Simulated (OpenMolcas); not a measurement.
## Multiconfigurational calculation, with input and output: Tm³⁺

- system: Tm³⁺, among 3 point charges of −2 e at 2.59 Å, trigonal planar (D3h), whose field is part of the energies.
- method: state-averaged CASSCF, active space 12 electrons in the shell 4f, basis ANO-RCC-VTZP, DKH2 scalar Hamiltonian, spin-orbit coupling by RASSI with atomic mean-field integrals (OpenMolcas)

## Input
```
&GATEWAY
Coord
1

Tm 0.0 0.0 0.0
Basis=ANO-RCC-VTZP
Group=NoSym
NoMove
AngMom=0.0 0.0 0.0
AMFI
XField
3 Angstrom 0
2.590000 0.000000 0.000000 -2.000000
-1.295000 2.243006 0.000000 -2.000000
-1.295000 -2.243006 0.000000 -2.000000
&SEWARD
&RASSCF
FileOrb=start.orb
Symmetry=1
Spin=3
nActEl=12 0 0
Inactive=27
Ras2=7
CIRoot=21 21 1
SDav=21
CIMx=300
Iter=120 100
PrWF=0.3
OrbListing=Nothing
MaxOrb=0
>>> COPY $Project.JobIph JOB001
&RASSCF
FileOrb=start.orb
Symmetry=1
Spin=1
nActEl=12 0 0
Inactive=27
Ras2=7
CIRoot=28 28 1
SDav=28
CIMx=300
Iter=120 100
PrWF=0.3
OrbListing=Nothing
MaxOrb=0
CIOnly
>>> COPY $Project.JobIph JOB002
&RASSI
NrOfJobIphs=2 21 27
1 2 3 4 5 6 7 8 9 10 11 12 13 14 15 16 17 18 19 20 21
1 2 3 4 5 6 7 8 9 10 11 12 13 14 15 16 17 18 19 20 21 22 23 24 25 26 27
IphNames
JOB001
JOB002
EJob
SpinOrbit
DIPRint=1.0
SOCoupling=1000.0
Subsets=2
Property=9
'ANGMOM' 1 'ANGMOM' 2 'ANGMOM' 3 'MLTPL  1' 1 'MLTPL  1' 2 'MLTPL  1' 3
'AMFI' 1 'AMFI' 2 'AMFI' 3
SOProperty=3
'ANGMOM' 1 'ANGMOM' 2 'ANGMOM' 3
```

The file start.orb holds starting orbitals from an earlier step. A driver script formed the levels outside the program, from RASSI's spin-orbit matrix and the active-space energies, averaged over the components of each term or state.

Hardware: 1 thread of Arm Neoverse V1, 24 GiB of memory available, shared host.

Launched with:
```bash
OMP_NUM_THREADS=1 MOLCAS_MEM=2252 MOLCAS_PROJECT=a pymolcas a.inp > a.log  # once for each step of the input, in one work folder
```

## The program's output (extracts)
```
--- SEWARD ---
Basis set label: TM.ANO-RCC...8S7P5D3F2G1H.

      Electronic valence basis set:
      ------------------
      Associated Effective Charge  69.000000 au
      Associated Actual Charge     69.000000 au
      Nuclear Model: Point charge

      Shell  nPrim  nBasis  Cartesian Spherical Contaminant
         s      25       8        X
         p      22       7        X
         d      15       5                 X
         f      11       3                 X
         g       4       2                 X
         h       2       1                 X
                  Relativistic Douglas-Kroll-Hess integrals:
                    - DKH order of Hamiltonian: 2
                    - DKH order of Properties : 0
                  Atomic mean-field integrals
--- RASSCF ---
Wave function specifications:
      -----------------------------

      Number of closed shell electrons          54
      Number of electrons in active shells      12
      Max number of holes in RAS1 space          0
      Max nr of electrons in RAS3 space          0
      Number of inactive orbitals               27
      Number of active orbitals                  7
      Number of secondary orbitals              70
      Spin quantum number                      1.0
      State symmetry                             1
Orbital specifications:
      -----------------------

      Symmetry species                           1
                                                 a
      Frozen orbitals                            0
      Inactive orbitals                         27
      Active orbitals                            7
      RAS1 orbitals                              0
      RAS2 orbitals                              7
      RAS3 orbitals                              0
      Secondary orbitals                        70
      Deleted orbitals                           0
      Number of basis functions                104
      Number of CSFs                            21
      Number of root(s) required                21
      Iter CI   SX   CI       RASSCF       Energy    max ROT     max BLB   max BLB  Level Ln srch  Step   QN
          iter iter root      energy       change     param      element    value   shift minimum  type update
 Nr of preliminary CI iterations:   1
      Total energies have been shifted. Add               -13000.00 au
        1   1   12    0  -556.84782581    0.00E+00  -7.40E-02   34  68 1  4.42E-01*  0.04   0.00    SX    NO
        2   1   14    0  -556.88263735   -3.48E-02*  7.44E-02   31  65 1 -4.36E-01*  0.00   0.00    SX    NO
        3   1   11    0  -556.82676487    5.59E-02*  7.81E-02   31  65 1  5.37E-01*  0.05   0.00    SX    NO
        4   1   13    0  -556.81765335    9.11E-03*  8.21E-02   31  65 1 -5.17E-01*  0.07   0.00    SX    NO
        5   1   11    0  -556.77713026    4.05E-02*  4.36E-02   31  65 1  5.98E-01*  0.07   0.48    SX   YES
        6   1   11    0  -557.03326204   -2.56E-01*  2.77E-03   31  72 1  3.42E-02*  0.00   0.96    QN   YES
        7   1   10    0  -557.03425726   -9.95E-04*  1.02E-03   31  65 1  4.97E-03*  0.00   1.02    QN   YES
        8   1    9    0  -557.03429373   -3.65E-05*  1.63E-04   27  43 1  9.63E-04*  0.00   0.92    QN   YES
        9   1    7    0  -557.03429533   -1.60E-06* -1.25E-05   15  37 1  1.47E-04*  0.00   0.96    QN   YES
       10   1    5    0  -557.03429534   -1.00E-08* -5.15E-06   25  51 1  7.38E-06   0.00   1.06    QN   YES
       11   1    4    0  -557.03429534   -1.71E-10  -2.33E-06   26  47 1 -1.90E-06   0.00   1.05    QN   YES
      Convergence after 11 iterations
       12   1    4    0  -557.03429534   -9.09E-12  -2.33E-06   15  37 1 -7.79E-07   0.00   1.05    QN   YES
      Natural orbitals and occupation numbers for root  1
      sym 1:   1.501205   1.501205   2.000000   2.000000   2.000000   1.498795   1.498795
      Natural orbitals and occupation numbers for root  2
      sym 1:   1.501205   1.498795   2.000000   2.000000   2.000000   1.501205   1.498795
      Natural orbitals and occupation numbers for root  3
      sym 1:   1.503629   1.999988   1.503629   2.000000   1.496383   1.999988   1.496383
::    RASSCF root number  1 Total energy: -13557.07564821
::    RASSCF root number  2 Total energy: -13557.07564821
::    RASSCF root number  3 Total energy: -13557.07296747
::    RASSCF root number  4 Total energy: -13557.07296747
::    RASSCF root number  5 Total energy: -13557.07074309
::    RASSCF root number  6 Total energy: -13557.07070025
::    RASSCF root number  7 Total energy: -13557.06907735
::    RASSCF root number  8 Total energy: -13557.06907735
::    RASSCF root number  9 Total energy: -13557.06807367
::    RASSCF root number 10 Total energy: -13557.06807367
::    RASSCF root number 11 Total energy: -13557.06773608
::    RASSCF root number 12 Total energy: -13557.03564966
::    RASSCF root number 13 Total energy: -13557.03522060
::    RASSCF root number 14 Total energy: -13557.03522060
::    RASSCF root number 15 Total energy: -13557.03412776
::    RASSCF root number 16 Total energy: -13557.03412776
::    RASSCF root number 17 Total energy: -13557.03232226
::    RASSCF root number 18 Total energy: -13557.03230731
::    RASSCF root number 19 Total energy: -13556.90561425
::    RASSCF root number 20 Total energy: -13556.89744954
::    RASSCF root number 21 Total energy: -13556.89744954
--- RASSCF ---
Wave function specifications:
      -----------------------------

      Number of closed shell electrons          54
      Number of electrons in active shells      12
      Max number of holes in RAS1 space          0
      Max nr of electrons in RAS3 space          0
      Number of inactive orbitals               27
      Number of active orbitals                  7
      Number of secondary orbitals              70
      Spin quantum number                      0.0
      State symmetry                             1
Orbital specifications:
      -----------------------

      Symmetry species                           1
                                                 a
      Frozen orbitals                            0
      Inactive orbitals                         27
      Active orbitals                            7
      RAS1 orbitals                              0
      RAS2 orbitals                              7
      RAS3 orbitals                              0
      Secondary orbitals                        70
      Deleted orbitals                           0
      Number of basis functions                104
      Number of CSFs                            28
      Number of root(s) required                28
      Iter CI   SX   CI       RASSCF       Energy    max ROT     max BLB   max BLB  Level Ln srch  Step   QN
          iter iter root      energy       change     param      element    value   shift minimum  type update
 Nr of preliminary CI iterations:   1
        1   1    0    0-13556.94840736    0.00E+00   0.00E+00   29  63 1 -7.30E-03*  0.00   0.00    SX    NO
      Natural orbitals and occupation numbers for root  1
      sym 1:   1.705926   1.555369   1.699012   2.000000   1.738929   1.555397   1.745366
      Natural orbitals and occupation numbers for root  2
      sym 1:   1.709848   1.555358   1.735209   1.555409   1.696621   2.000000   1.747556
      Natural orbitals and occupation numbers for root  3
      sym 1:   2.000000   1.913775   1.913775   1.172450   1.913775   1.913775   1.172450
::    RASSCF root number  1 Total energy: -13557.02988960
::    RASSCF root number  2 Total energy: -13557.02988960
::    RASSCF root number  3 Total energy: -13557.02969636
::    RASSCF root number  4 Total energy: -13557.02964945
::    RASSCF root number  5 Total energy: -13557.02927618
::    RASSCF root number  6 Total energy: -13557.02927618
::    RASSCF root number  7 Total energy: -13557.02887160
::    RASSCF root number  8 Total energy: -13557.02887160
::    RASSCF root number  9 Total energy: -13557.02870594
::    RASSCF root number 10 Total energy: -13556.94537423
::    RASSCF root number 11 Total energy: -13556.94336249
::    RASSCF root number 12 Total energy: -13556.94336249
::    RASSCF root number 13 Total energy: -13556.93875224
::    RASSCF root number 14 Total energy: -13556.93875224
::    RASSCF root number 15 Total energy: -13556.92413839
::    RASSCF root number 16 Total energy: -13556.92413826
::    RASSCF root number 17 Total energy: -13556.91921651
::    RASSCF root number 18 Total energy: -13556.91921651
::    RASSCF root number 19 Total energy: -13556.91537577
::    RASSCF root number 20 Total energy: -13556.91537577
::    RASSCF root number 21 Total energy: -13556.91250594
::    RASSCF root number 22 Total energy: -13556.91249759
::    RASSCF root number 23 Total energy: -13556.91050537
::    RASSCF root number 24 Total energy: -13556.91050537
::    RASSCF root number 25 Total energy: -13556.90932870
::    RASSCF root number 26 Total energy: -13556.90932870
::    RASSCF root number 27 Total energy: -13556.90893980
::    RASSCF root number 28 Total energy: -13556.69060309
--- RASSI ---
SPIN-FREE ENERGIES:
  (Shifted by EMIN (a.u.) =     -13557.0756482095)

 SF State       Relative EMIN(au)   Rel lowest level(eV)    D:o, cm**(-1)      L_eff

     1             0.0000000000        0.0000000000              0.0000         5.0
     2             0.0000000000        0.0000000000              0.0000         5.0
     3             0.0026807407        0.0729466695            588.3546         5.0
     4             0.0026807407        0.0729466695            588.3546         5.0
     5             0.0049051238        0.1334752189           1076.5502         5.0
     6             0.0049479572        0.1346407741           1085.9511         5.0
     7             0.0065708560        0.1788021013           1442.1362         5.0
     8             0.0065708560        0.1788021013           1442.1362         5.0
     9             0.0075745441        0.2061138439           1662.4203         5.0
    10             0.0075745441        0.2061138439           1662.4203         5.0
    11             0.0079121316        0.2153000689           1736.5122         5.0
    12             0.0399985501        1.0884159971           8778.6670         3.0
    13             0.0404276097        1.1000913026           8872.8347         3.0
    14             0.0404276097        1.1000913026           8872.8347         3.0
    15             0.0415204449        1.1298288636           9112.6843         3.0
    16             0.0415204449        1.1298288636           9112.6843         3.0
    17             0.0433259534        1.1789592525           9508.9477         3.0
    18             0.0433408992        1.1793659496           9512.2279         3.0
    22             0.0457586144        1.2451553295          10042.8550         4.0
    23             0.0457586144        1.2451553295          10042.8550         4.0
    24             0.0459518470        1.2504134581          10085.2647         4.0
    25             0.0459987564        1.2516899267          10095.5601         4.0
    26             0.0463720256        1.2618470983          10177.4832         4.0
    27             0.0463720256        1.2618470983          10177.4832         4.0
    28             0.0467766100        1.2728564013          10266.2792         4.0
    29             0.0467766100        1.2728564013          10266.2792         4.0
    30             0.0469422682        1.2773641914          10302.6370         4.0
    31             0.1302739825        3.5449356550          28591.8343         2.0
    32             0.1322857173        3.5996777476          29033.3590         2.0
    33             0.1322857173        3.5996777476          29033.3590         2.0
    34             0.1368959722        3.7251291748          30045.1930         2.0
    35             0.1368959722        3.7251291748          30045.1930         2.0
    36             0.1515098151        4.1227920985          33252.5608         6.0
    37             0.1515099464        4.1227956707          33252.5896         6.0
    38             0.1564317005        4.2567234238          34332.7898         6.0
    39             0.1564317005        4.2567234238          34332.7898         6.0
    40             0.1602724351        4.3612351371          35175.7336         6.0
    41             0.1602724351        4.3612351371          35175.7336         6.0
    42             0.1631422674        4.4393272519          35805.5890         6.0
    43             0.1631506199        4.4395545338          35807.4222         6.0
Eigenvalues of complex Hamiltonian:
   -----------------------------------
  (Shifted by EMIN (a.u.) =     -13557.0756482095)

 SO State       Relative EMIN(au)   Rel lowest level(eV)    D:o, cm**(-1)     J-value

     1            -0.0318206301        0.0000000000              0.0000         2.0
     2            -0.0318206227        0.0000002019              0.0016         2.0
     3            -0.0295735462        0.0611462665            493.1779         3.7
     4            -0.0295735462        0.0611462665            493.1779         3.7
     5            -0.0276034057        0.1147565207            925.5738         4.6
     6            -0.0276034057        0.1147565207            925.5738         4.6
     7            -0.0260245489        0.1577194034           1272.0928         5.3
     8            -0.0259943629        0.1585408064           1278.7178         5.3
     9            -0.0248432279        0.1898647866           1531.3628         5.7
    10            -0.0248432279        0.1898647861           1531.3628         5.7
    11            -0.0241329142        0.2091934051           1687.2586         5.9
    12            -0.0241329143        0.2091934028           1687.2586         5.9
    13            -0.0238943344        0.2156854933           1739.6208         6.0
    14             0.0039092561        0.9722597327           7841.8036         3.5
    15             0.0039092561        0.9722597336           7841.8036         3.5
    16             0.0039251891        0.9726932921           7845.3005         2.9
    17             0.0039300998        0.9728269199           7846.3783         3.9
    18             0.0039300998        0.9728269202           7846.3783         3.9
    19             0.0039396708        0.9730873601           7848.4789         4.0
    20             0.0039611297        0.9736712871           7853.1885         2.9
    21             0.0041002984        0.9774582598           7883.7325         1.7
    22             0.0041002984        0.9774582596           7883.7325         1.7
    23             0.0065619329        1.0444427465           8423.9989         1.8
    24             0.0065619329        1.0444427465           8423.9989         1.8
    25             0.0093804376        1.1211381657           9042.5891         3.2
    26             0.0093804376        1.1211381656           9042.5891         3.2
    27             0.0112756411        1.1727092799           9458.5382         4.1
    28             0.0112799222        1.1728257743           9459.4778         4.1
    29             0.0126107151        1.2090384937           9751.5531         4.6
    30             0.0126107150        1.2090384925           9751.5531         4.6
    31             0.0134202299        1.2310665152           9929.2211         4.9
    32             0.0134202301        1.2310665201           9929.2211         4.9
    33             0.0136933579        1.2384987057           9989.1657         5.0
    34             0.0315804039        1.7252300236          13914.9186         1.6
    35             0.0315804039        1.7252300237          13914.9186         1.6
    36             0.0329505810        1.7625144423          14215.6377         2.8
    37             0.0329913343        1.7636233965          14224.5820         2.8
    38             0.0340922718        1.7935814313          14466.2098         3.5
    39             0.0340922718        1.7935814310          14466.2098         3.5
    40             0.0347657877        1.8119087328          14614.0295         3.9
    41             0.0347657878        1.8119087344          14614.0295         3.9
Weights of the five most important spin-orbit-free states for each spin-orbit state.

 SO State  Total energy (au)           Spin-free states, spin, and weights
 -------------------------------------------------------------------------------------------------------
    1        -0.031821       2 1.0  0.4967    1 1.0  0.4967   37 0.0  0.0066   11 1.0  0.0000    9 1.0  0.0000
    2        -0.031821       1 1.0  0.4967    2 1.0  0.4967   36 0.0  0.0066    9 1.0  0.0000   10 1.0  0.0000
    3        -0.029574       3 1.0  0.4038    4 1.0  0.4038    2 1.0  0.0950    1 1.0  0.0911   39 0.0  0.0033
    4        -0.029574       4 1.0  0.4038    3 1.0  0.4038    1 1.0  0.0950    2 1.0  0.0911   38 0.0  0.0033
    5        -0.027603       5 1.0  0.3259    6 1.0  0.3230    4 1.0  0.2152    3 1.0  0.1120    2 1.0  0.0087
    6        -0.027603       5 1.0  0.3259    6 1.0  0.3230    3 1.0  0.2152    4 1.0  0.1120    1 1.0  0.0087
    7        -0.026025       5 1.0  0.4289    7 1.0  0.2566    8 1.0  0.2566    3 1.0  0.0255    4 1.0  0.0255
    8        -0.025994       6 1.0  0.4286    8 1.0  0.2584    7 1.0  0.2584    4 1.0  0.0239    3 1.0  0.0239
    9        -0.024843       8 1.0  0.4961    9 1.0  0.2005   10 1.0  0.2005    6 1.0  0.0485    5 1.0  0.0459
   10        -0.024843       7 1.0  0.4961    9 1.0  0.2005   10 1.0  0.2005    6 1.0  0.0485    5 1.0  0.0459
   11        -0.024133      10 1.0  0.5371   11 1.0  0.3039    7 1.0  0.0759    8 1.0  0.0759   47 0.0  0.0061
   12        -0.024133       9 1.0  0.5371   11 1.0  0.3039    8 1.0  0.0759    7 1.0  0.0759   46 0.0  0.0061
```

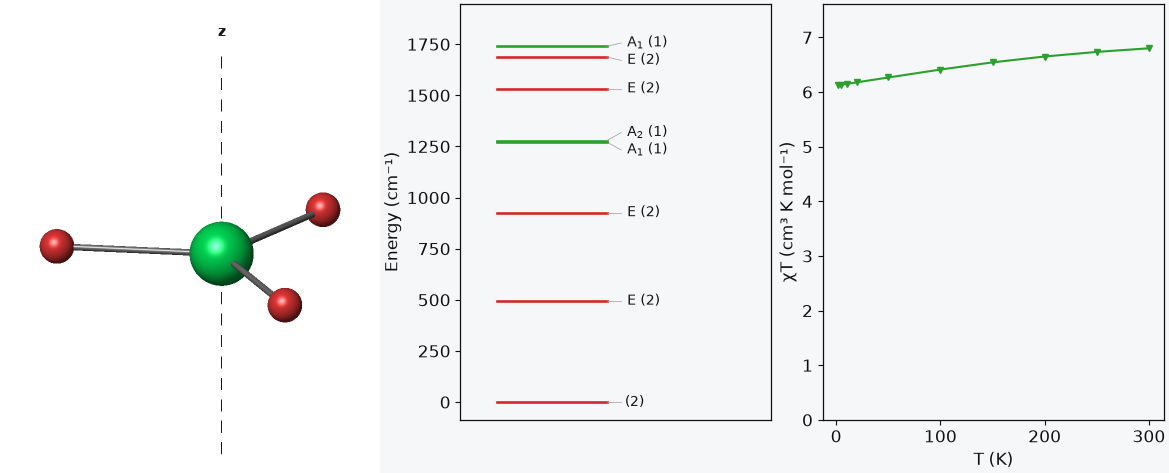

Tm³⁺ (4f¹²) among 3 point charges of −2 e at 2.59 Å, arranged as: trigonal planar (D3h), with its levels and susceptibility. Labels give the representation in O, Td, D4 or D3 as the site allows (double group for half-integer spin) where it could be assigned and, in brackets, the degeneracy; spin-free states, where drawn, share the zero of the spin-orbit levels. Powder susceptibility by Van Vleck's formula. The ground level is doubly degenerate, 99 % from states of spin multiplicity 3 (of the 28 states of multiplicity 1, 27 enter the spin-orbit step), effective J = 6.00, with |mJ| = 6 the largest share (100 %). Its principal g values are 0.00, 0.00 and 13.99, easy-axis. The next level lies at 493 cm⁻¹ (E). The lowest J multiplet spreads over 1,740 cm⁻¹. χT is 6.13 cm³ K mol⁻¹ at 2 K and 6.80 at 300 K, an effective moment of 7.38 μB.

## Key numbers

```
                                 quantity                 value
                                  outcome             converged
      energy of the lowest spin-free term  −13557.07565 hartree
    energy of the lowest spin-orbit level  −13557.10747 hartree
largest spread among components of a term              0.0 cm⁻¹
                                wall time                  17 s
```

## Notes

Without dynamic correlation the splittings between terms come out too large, often by 20 to 50 %. Limits: point charges have no covalency.
